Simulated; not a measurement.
**GeP₂H (sextet): one geometry, many settings**

What do other methods and options give for GeP₂H (sextet) at this geometry, and how long do they take?

The runs use an electronic-structure code, Gaussian basis; the settings change from run to run.

25 further runs of the same task are left out: 12 that didn't finish, 13 set aside as unsound or not needed. Runs told in other sessions of the task aren't counted.

## 1. What is computed

The geometry is a PBE0/def2-TZVP stationary point (not a proven minimum) of the parent state, kept for this charge and spin. No spin-orbit coupling is included. The filled d shell of Ge may be among the frozen orbitals whatever the setting's name suggests.

4 atoms, charge 0, spin multiplicity 6.

Atoms are counted from 1 here; the program's logs count them from 0.

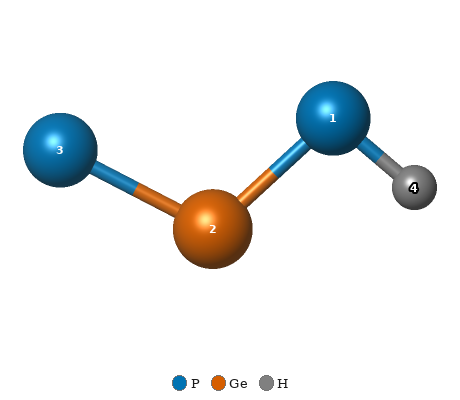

The structure; phosphorus blue, germanium orange, hydrogen grey; atoms are numbered from 1 in the order of the file.

## 2. CASCI(5,7)/STO-3G

File in.yaml:

```yaml
crystal:
  periodic: [false, false, false]
  atoms:
    - {symbol: P, position_ang: [0.000000, -0.744588, 1.759041]}
    - {symbol: Ge, position_ang: [0.000000, 0.588281, 0.024091]}
    - {symbol: P, position_ang: [0.000000, -0.643960, -1.905161]}
    - {symbol: H, position_ang: [0.000000, 0.273623, 2.754085]}
basis:
  gaussian: {orbitals: STO-3G, point_charges: [{charge: -0.50, position_ang: [2.623, 0.183, -0.991]}]}
magnetization: {spin_polarized: false, initial_magnetization: 5}
correlation: {active_space: {window: {electrons: 5, orbitals: 7}, fixed_orbitals: true}}
```

Started as:

```
dft run in.yaml --threads 1 --pin off --events-out ev --progress --plain --max-ram 2393MiB
```

The log of the run:

```text
Functional definition: HF
  name "HF"
  cite "Fock, Z. Phys. 61, 126 (1930) doi:10.1007/BF01340294"
  parent pbe
  exchange = exact_x
  correlation = 0
378 factors; integrals over basis functions are off by at most 1.4e-5 eV
mean field evaluation 1: about -74178.9206 eV, gradient 5.2e0 eV
mean field evaluation 2: about -74178.9449 eV, gradient 5.2e0 eV
mean field evaluation 4: about -74179.4592 eV, gradient 7.3e-1 eV
mean field evaluation 8: about -74179.4741 eV, gradient 1.7e-6 eV
mean field -74179.47414871 eV, -2726.0453943116 hartree, gradient 3.2e-6 eV, S^2 8.750000; 0 other end points of the search recorded, 0 dependent functions left out
reference -74179.47414871 eV, -2726.0453943116 hartree; 34, 29 occupied and 3, 8 virtual orbitals, 378 factors
state -74179.47584640 eV, -2726.0454567007 hartree
Total energy: -74179.47584640 eV, -2726.0454567007 hartree
```

Wall time 0.27 s (1 thread of Intel Xeon Platinum 8488C, shared host).

From the report: 21 determinants; active occupations 1.00, 1.00, 1.00, 1.00, 1.00, 0.00, 0.00.

## 3. CCSD/6-31G

File in.yaml:

```yaml
crystal:
  periodic: [false, false, false]
  atoms:
    - {symbol: P, position_ang: [0.000000, -0.744588, 1.759041]}
    - {symbol: Ge, position_ang: [0.000000, 0.588281, 0.024091]}
    - {symbol: P, position_ang: [0.000000, -0.643960, -1.905161]}
    - {symbol: H, position_ang: [0.000000, 0.273623, 2.754085]}
basis:
  gaussian: {orbitals: 6-31G}
magnetization: {spin_polarized: false, initial_magnetization: 5}
hamiltonian: {xc: {name: PBE}}
correlation: {method: ccsd, electrons: outside_noble_gas}
```

Same command.

The log of the run:

```text
Functional definition: PBE
  name "PBE"
  cite "Perdew, Burke & Ernzerhof, Phys. Rev. Lett. 77, 3865 (1996) doi:10.1103/PhysRevLett.77.3865"
  parent pbe
  parameter kappa = 0.804
  parameter beta = 0.06672455060314922
  exchange = pbe_x(kappa = kappa, mu = beta*pi^2/3)
  correlation = pbe_c(beta = beta)
562 factors; integrals over basis functions are off by at most 2.5e-4 eV
mean field evaluation 1: about -75077.6577 eV, gradient 1.0e1 eV
mean field evaluation 2: about -75077.6561 eV, gradient 1.0e1 eV
mean field evaluation 4: about -75077.8813 eV, gradient 3.6e0 eV
mean field evaluation 8: about -75077.9667 eV, gradient 9.1e-2 eV
mean field evaluation 16: about -75077.9668 eV, gradient 2.0e-6 eV
mean field evaluation 32: about -75077.0012 eV, gradient 7.8e-4 eV
mean field evaluation 64: about -75077.9284 eV, gradient 1.6e0 eV
mean field -75077.96676744 eV, -2759.0643890299 hartree, gradient 2.0e-6 eV, S^2 8.750000; 8 other end points of the search recorded, 0 dependent functions left out
24 core orbitals not correlated: weight in the atoms' cores, before any rotation towards them, 0.997 or more for the frozen orbitals, at most 0.001 for the correlated occupied ones
reference -75018.05394567 eV, -2756.8626334401 hartree; 10, 5 occupied and 23, 28 virtual orbitals, 562 factors
second order -2.66975342 eV of doubles, -0.34718014 eV of singles
cycle   1  -3.42379714 eV  change   -4.2e-1 eV  update   6.6e-2
cycle   2  -3.60548073 eV  change   -1.8e-1 eV  update   2.6e-2
cycle   3  -3.64864872 eV  change   -4.3e-2 eV  update   1.1e-2
cycle   4  -3.65541226 eV  change   -6.8e-3 eV  update   5.8e-3
cycle   5  -3.65691847 eV  change   -1.5e-3 eV  update   2.3e-3
cycle   6  -3.65713652 eV  change   -2.2e-4 eV  update   8.5e-4
cycle   7  -3.65717704 eV  change   -4.1e-5 eV  update   3.5e-4
cycle   8  -3.65720500 eV  change   -2.8e-5 eV  update   1.3e-4
cycle   9  -3.65718549 eV  change    2.0e-5 eV  update   5.5e-5
cycle  10  -3.65718520 eV  change    2.9e-7 eV  update   2.7e-5
cycle  11  -3.65718384 eV  change    1.4e-6 eV  update   1.4e-5
Total energy: -75021.71112951 eV, -2756.9970324672 hartree
```

It took 6.5 s on 1 thread of Intel Xeon Platinum 8488C, shared host.

From the report: correlation -3.6572 eV; T1 0.028; largest double amplitude 0.04. The orbitals are Kohn-Sham ones, so correlation energy and T1 don't compare with those on Hartree-Fock orbitals.

## 4. BCCD on UHF/cc-pVDZ

File in.yaml:

```yaml
crystal:
  periodic: [false, false, false]
  atoms:
    - {symbol: P, position_ang: [0.000000, -0.744588, 1.759041]}
    - {symbol: Ge, position_ang: [0.000000, 0.588281, 0.024091]}
    - {symbol: P, position_ang: [0.000000, -0.643960, -1.905161]}
    - {symbol: H, position_ang: [0.000000, 0.273623, 2.754085]}
basis:
  gaussian: {orbitals: cc-pVDZ}
magnetization: {spin_polarized: true, initial_magnetization: 5}
hamiltonian: {pseudopotentials: {relativity: scalar}}
correlation: {method: bccd, electrons: outside_noble_gas, diis_vectors: 1}
```

Launched as before.

The log of the run:

```text
Functional definition: HF
  name "HF"
  cite "Fock, Z. Phys. 61, 126 (1930) doi:10.1007/BF01340294"
  parent pbe
  exchange = exact_x
  correlation = 0
761 factors; integrals over basis functions are off by at most 8.3e-4 eV
mean field evaluation 1: about -75533.9592 eV, gradient 8.5e0 eV
mean field evaluation 2: about -75533.9679 eV, gradient 8.5e0 eV
mean field evaluation 4: about -75535.1798 eV, gradient 1.3e0 eV
mean field evaluation 8: about -75535.2595 eV, gradient 2.2e-1 eV
mean field evaluation 16: about -75534.9271 eV, gradient 3.4e0 eV
mean field evaluation 32: about -75533.3018 eV, gradient 1.2e0 eV
mean field evaluation 64: about -75533.3544 eV, gradient 3.3e-2 eV
mean field -75535.26353738 eV, -2775.8697353582 hartree, gradient 2.8e-6 eV, S^2 8.785763; 2 other end points of the search recorded, 0 dependent functions left out
determinant -75535.26353738 eV, -2775.8697353582 hartree, with singles and doubles -75542.62168113 eV, -2776.1401421534 hartree
determinant -75533.36490353 eV, -2775.7999618511 hartree, with singles and doubles -75541.17602556 eV, -2776.0870152912 hartree
determinant -75533.02261730 eV, -2775.7873830641 hartree, with singles and doubles -75540.71134735 eV, -2776.0699386818 hartree
24 core orbitals not correlated: weight in the atoms' cores, before any rotation towards them, 0.999 or more for the frozen orbitals, at most 0.000 for the correlated occupied ones
reference -75535.26353738 eV, -2775.8697353582 hartree; 10, 5 occupied and 34, 39 virtual orbitals, 761 factors
second order -6.05695281 eV of doubles, -0.00000000 eV of singles
cycle   1  -7.35192002 eV  change    6.2e-3 eV  update   7.8e-3
cycle   2  -7.35050961 eV  change    1.4e-3 eV  update   2.8e-3
cycle   3  -7.34984057 eV  change    6.7e-4 eV  update   1.9e-3
cycle   4  -7.35003493 eV  change   -1.9e-4 eV  update   1.3e-3
cycle   5  -7.35023980 eV  change   -2.0e-4 eV  update   7.7e-4
cycle   6  -7.35028855 eV  change   -4.9e-5 eV  update   4.9e-4
cycle   7  -7.35032564 eV  change   -3.7e-5 eV  update   3.1e-4
cycle   8  -7.35029882 eV  change    2.7e-5 eV  update   2.2e-4
cycle   9  -7.35030893 eV  change   -1.0e-5 eV  update   1.4e-4
cycle  10  -7.35028995 eV  change    1.9e-5 eV  update   8.4e-5
cycle  11  -7.35029651 eV  change   -6.6e-6 eV  update   5.0e-5
cycle  12  -7.35029112 eV  change    5.4e-6 eV  update   3.2e-5
cycle  13  -7.35029413 eV  change   -3.0e-6 eV  update   2.3e-5
cycle  14  -7.35029201 eV  change    2.1e-6 eV  update   1.6e-5
Total energy: -75542.61382939 eV, -2776.1398536073 hartree
Relativity: scalar
```

It took 7.5 s on 1 thread of Intel Xeon Platinum 8488C, shared host.

From the report: ⟨S²⟩ of the determinant 8.786 (pure sextet: 8.75); correlation -7.3503 eV; largest double amplitude 0.04.

## 5. NEVPT4(SD)(7,7)/STO-3G

File in.yaml:

```yaml
crystal:
  periodic: [false, false, false]
  atoms:
    - {symbol: P, position_ang: [0.000000, -0.744588, 1.759041]}
    - {symbol: Ge, position_ang: [0.000000, 0.588281, 0.024091]}
    - {symbol: P, position_ang: [0.000000, -0.643960, -1.905161]}
    - {symbol: H, position_ang: [0.000000, 0.273623, 2.754085]}
basis:
  gaussian: {orbitals: STO-3G}
magnetization: {spin_polarized: false, initial_magnetization: 5}
correlation: {method: fic_nevpt4_sd, electrons: outside_noble_gas, active_space: {window: {electrons: 7, orbitals: 7}}}
```

The command is unchanged.

The log of the run:

```text
Functional definition: HF
  name "HF"
  cite "Fock, Z. Phys. 61, 126 (1930) doi:10.1007/BF01340294"
  parent pbe
  exchange = exact_x
  correlation = 0
378 factors; integrals over basis functions are off by at most 1.4e-5 eV
mean field evaluation 1: about -74178.7471 eV, gradient 5.2e0 eV
mean field evaluation 2: about -74178.7712 eV, gradient 5.2e0 eV
mean field evaluation 4: about -74179.3094 eV, gradient 8.2e-1 eV
mean field evaluation 8: about -74179.3277 eV, gradient 1.2e-6 eV
mean field -74179.32767356 eV, -2726.0400114490 hartree, gradient 2.2e-6 eV, S^2 8.750000; 0 other end points of the search recorded, 0 dependent functions left out
reference -74179.32767356 eV, -2726.0400114490 hartree; 34, 29 occupied and 3, 8 virtual orbitals, 378 factors
state -74179.70060297 eV, -2726.0537163521 hartree
state -74179.70060297 eV, -2726.0537163521 hartree; corrected -74180.97462786 eV, -2726.1005359033 hartree
Total energy: -74180.97462786 eV, -2726.1005359033 hartree
```

Wall time 1.1 s (1 thread of Intel Xeon Platinum 8488C, shared host).

From the report: 25 determinants; active occupations 1.97, 1.00, 1.00, 1.00, 1.00, 1.00, 0.03.

## 6. HF (ROHF)/cc-pVDZ

Changes to in.yaml since step 5:

```diff
@@ -8,4 +8,6 @@
 basis:
-  gaussian: {orbitals: STO-3G}
+  gaussian: {orbitals: cc-pVDZ}
 magnetization: {spin_polarized: false, initial_magnetization: 5}
-correlation: {method: fic_nevpt4_sd, electrons: outside_noble_gas, active_space: {window: {electrons: 7, orbitals: 7}}}
+hamiltonian: {xc: hf}
+scf: {lower_state_search: off}
+output: {orbitals: {seedname: orbitals}}
```

Same command.

The log of the run:

```text
Functional definition: HF
  name "HF"
  cite "Fock, Z. Phys. 61, 126 (1930) doi:10.1007/BF01340294"
  parent pbe
  exchange = exact_x
  correlation = 0
these checks for a lower state are left out or cut short: stability, starts, cluster_reference, orbital_swaps, neighbouring_geometries, increment
760 factors; integrals over basis functions are off by at most 8.3e-4 eV
mean field evaluation 1: about -75028.4006 eV, gradient 9.5e0 eV
mean field evaluation 2: about -75028.4096 eV, gradient 9.5e0 eV
mean field evaluation 4: about -75029.4587 eV, gradient 1.4e0 eV
mean field evaluation 8: about -75029.5057 eV, gradient 3.3e-3 eV
mean field -75029.50566172 eV, -2757.2834762426 hartree, gradient 7.4e-6 eV, S^2 8.750000; 0 other end points of the search recorded, 0 dependent functions left out
reference -75029.50566172 eV, -2757.2834762426 hartree; 34, 29 occupied and 34, 39 virtual orbitals, 760 factors
Total energy: -75029.50566172 eV, -2757.2834762426 hartree
Checks for a lower state left out: stability, starts, cluster_reference, orbital_swaps, neighbouring_geometries, increment
```

Run time: 0.99 s. Hardware: 1 thread of Intel Xeon Platinum 8488C, shared host.

## 7. CCSD(T) on ROHF/cc-pVDZ

Changes to in.yaml since step 6:

```diff
@@ -10,4 +10,4 @@
 magnetization: {spin_polarized: false, initial_magnetization: 5}
-hamiltonian: {xc: hf}
-scf: {lower_state_search: off}
-output: {orbitals: {seedname: orbitals}}
+hamiltonian: {pseudopotentials: {relativity: none}}
+correlation: {method: ccsd_t, electrons: outside_noble_gas}
+accuracy: high
```

Launched as before.

The log of the run:

```text
Functional definition: HF
  name "HF"
  cite "Fock, Z. Phys. 61, 126 (1930) doi:10.1007/BF01340294"
  parent pbe
  exchange = exact_x
  correlation = 0
1424 factors; integrals over basis functions are off by at most 4.6e-9 eV
mean field evaluation 1: about -75028.3770 eV, gradient 9.5e0 eV
mean field evaluation 2: about -75028.4113 eV, gradient 9.5e0 eV
mean field evaluation 4: about -75029.4569 eV, gradient 1.4e0 eV
mean field evaluation 8: about -75029.5045 eV, gradient 2.0e-1 eV
mean field evaluation 16: about -75029.5059 eV, gradient 2.8e-8 eV
mean field evaluation 32: about -75026.8874 eV, gradient 5.2e0 eV
mean field evaluation 64: about -75027.4990 eV, gradient 4.1e-1 eV
mean field evaluation 96: about -75025.0707 eV, gradient 6.8e0 eV
mean field evaluation 128: about -75027.4172 eV, gradient 7.9e-1 eV
mean field evaluation 160: about -75027.1492 eV, gradient 2.2e-1 eV
mean field -75029.50585556 eV, -2757.2834833663 hartree, gradient 2.8e-8 eV, S^2 8.750000; 4 other end points of the search recorded, 0 dependent functions left out
determinant -75029.50585556 eV, -2757.2834833663 hartree, with singles and doubles -75037.13296595 eV, -2757.5637745033 hartree
determinant -75027.55971365 eV, -2757.2119639701 hartree, with singles and doubles -75035.67430697 eV, -2757.5101697744 hartree
determinant -75027.19702740 eV, -2757.1986354964 hartree, with singles and doubles -75035.19609490 eV, -2757.4925958050 hartree
24 core orbitals not correlated: weight in the atoms' cores, before any rotation towards them, 0.999 or more for the frozen orbitals, at most 0.000 for the correlated occupied ones
reference -75029.50585556 eV, -2757.2834833663 hartree; 10, 5 occupied and 34, 39 virtual orbitals, 1424 factors
second order -6.21156474 eV of doubles, -0.17158442 eV of singles
cycle   1  -7.62709349 eV  change    1.7e-5 eV  update   9.8e-4
cycle   2  -7.62721720 eV  change   -1.2e-4 eV  update   6.9e-4
cycle   3  -7.62713878 eV  change    7.8e-5 eV  update   3.6e-4
cycle   4  -7.62718181 eV  change   -4.3e-5 eV  update   2.0e-4
cycle   5  -7.62735878 eV  change   -1.8e-4 eV  update   9.9e-5
cycle   6  -7.62745598 eV  change   -9.7e-5 eV  update   6.5e-5
cycle   7  -7.62736836 eV  change    8.8e-5 eV  update   2.9e-5
cycle   8  -7.62735077 eV  change    1.8e-5 eV  update   8.4e-6
cycle   9  -7.62735406 eV  change   -3.3e-6 eV  update   3.8e-6
cycle  10  -7.62735514 eV  change   -1.1e-6 eV  update   1.2e-6
cycle  11  -7.62735519 eV  change   -5.5e-8 eV  update   6.7e-7
cycle  12  -7.62735476 eV  change    4.3e-7 eV  update   3.4e-7
cycle  13  -7.62735466 eV  change    1.1e-7 eV  update   1.7e-7
cycle  14  -7.62735473 eV  change   -7.0e-8 eV  update   8.6e-8
cycle  15  -7.62735478 eV  change   -4.9e-8 eV  update   5.1e-8
cycle  16  -7.62735481 eV  change   -3.6e-8 eV  update   3.5e-8
cycle  17  -7.62735481 eV  change   -1.5e-9 eV  update   2.6e-8
cycle  18  -7.62735476 eV  change    5.1e-8 eV  update   1.1e-7
cycle  19  -7.62735476 eV  change    2.9e-9 eV  update   3.5e-8
cycle  20  -7.62735475 eV  change    1.1e-8 eV  update   1.4e-8
cycle  21  -7.62735474 eV  change    5.2e-9 eV  update   8.2e-9
cycle  22  -7.62735474 eV  change    1.4e-9 eV  update   5.0e-9
cycle  23  -7.62735474 eV  change  -2.0e-10 eV  update   2.9e-9
cycle  24  -7.62735474 eV  change  -1.0e-10 eV  update   1.5e-9
perturbative correction -0.24185083 eV, -0.0088878541 hartree
Total energy: -75037.37506114 eV, -2757.5726713373 hartree
```

Wall time 15 s (1 thread of Intel Xeon Platinum 8488C, shared host).

From the report: correlation -7.8692 eV; T1 0.025; largest double amplitude 0.04.

## 8. HF (UHF)/cc-pVDZ

File in.yaml:

```yaml
crystal:
  periodic: [false, false, false]
  atoms:
    - {symbol: P, position_ang: [0.000000, -0.744588, 1.759041]}
    - {symbol: Ge, position_ang: [0.000000, 0.588281, 0.024091]}
    - {symbol: P, position_ang: [0.000000, -0.643960, -1.905161]}
    - {symbol: H, position_ang: [0.000000, 0.273623, 2.754085]}
basis:
  gaussian: {orbitals: cc-pVDZ, point_charges: [{charge: 1.00, position_ang: [2.860, 0.842, -0.634]}]}
magnetization: {spin_polarized: true, initial_magnetization: 5}
hamiltonian: {xc: hf, pseudopotentials: {relativity: none}}
output: {forces: true, orbitals: {seedname: orbitals}}
```

Same command.

The log of the run:

```text
Functional definition: HF
  name "HF"
  cite "Fock, Z. Phys. 61, 126 (1930) doi:10.1007/BF01340294"
  parent pbe
  exchange = exact_x
  correlation = 0
760 factors; integrals over basis functions are off by at most 8.3e-4 eV
mean field evaluation 1: about -75027.8579 eV, gradient 9.7e0 eV
mean field evaluation 2: about -75027.8697 eV, gradient 9.7e0 eV
mean field evaluation 4: about -75029.2826 eV, gradient 2.1e0 eV
mean field evaluation 8: about -75029.6423 eV, gradient 1.3e0 eV
mean field evaluation 16: about -75030.4004 eV, gradient 3.8e-4 eV
mean field evaluation 32: about -75028.5868 eV, gradient 6.3e0 eV
mean field evaluation 64: about -75028.3405 eV, gradient 6.7e-1 eV
mean field -75030.40040639 eV, -2757.3163575027 hartree, gradient 1.9e-5 eV, S^2 8.787815; 1 other end points of the search recorded, 0 dependent functions left out
the calculation of the forces begins
reference -75030.40040639 eV, -2757.3163575027 hartree; 34, 29 occupied and 34, 39 virtual orbitals, 760 factors
Total energy: -75030.40040639 eV, -2757.3163575027 hartree
Atom 0 at     0.000000    -0.744588     1.759041 Å, force    -0.034220    -1.753282     2.772381 eV/Å
Atom 1 at     0.000000     0.588281     0.024091 Å, force     0.994926     3.064930    -1.020256 eV/Å
Atom 2 at     0.000000    -0.643960    -1.905161 Å, force    -0.139447    -1.161721    -1.933527 eV/Å
Atom 3 at     0.000000     0.273623     2.754085 Å, force    -0.028451    -0.158753    -0.047174 eV/Å
Dipole moment:    -0.492656    -0.064848     0.273121 e Å
```

Run time: 3.8 s. Hardware: 1 thread of Intel Xeon Platinum 8488C, shared host.

From the report: ⟨S²⟩ of the determinant 8.788 (pure sextet: 8.75).

[end of part 1 of 2]
